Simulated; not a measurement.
# Ca₃PbO: vibrational heat capacity

Ca₃PbO in the cubic space group Pm3̄m, with a = 4.799 Å. The phonons behind the curve were computed with PBEsol by linear response on a 2 × 2 × 2 mesh of wavevectors, at the computed lattice constants.

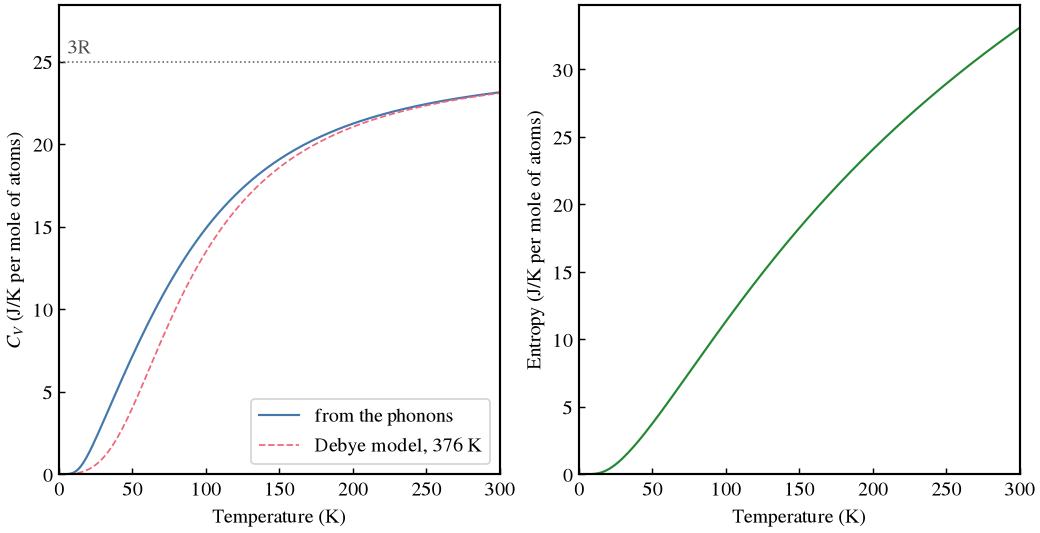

At 300 K the heat capacity is 23.1 J/K per mole of atoms, 93 % of the classical 3R = 24.9. It passes half of the classical value at 81 K. The highest phonon frequency is 381 cm⁻¹, which corresponds to 549 K: far below that temperature the stiffest modes are hardly excited. The dashed line is a Debye model with 376 K, taken from the second moment of the spectrum. It departs most near 49 K, where it is 3.1 J/K lower than the sum over the computed modes. The vibrational entropy at 300 K is 33.1 J/K per mole of atoms. The calculation is harmonic and at constant volume, so a measured heat capacity at constant pressure lies somewhat higher at high temperature.

Measured cost: 4.4 min on 4 threads of Arm Neoverse V1, shared host (DFPT phonons, PBEsol, Ca3PbO, 5 atoms, k-mesh 8×8×8, cutoff 420 eV, q-mesh 2×2×2).
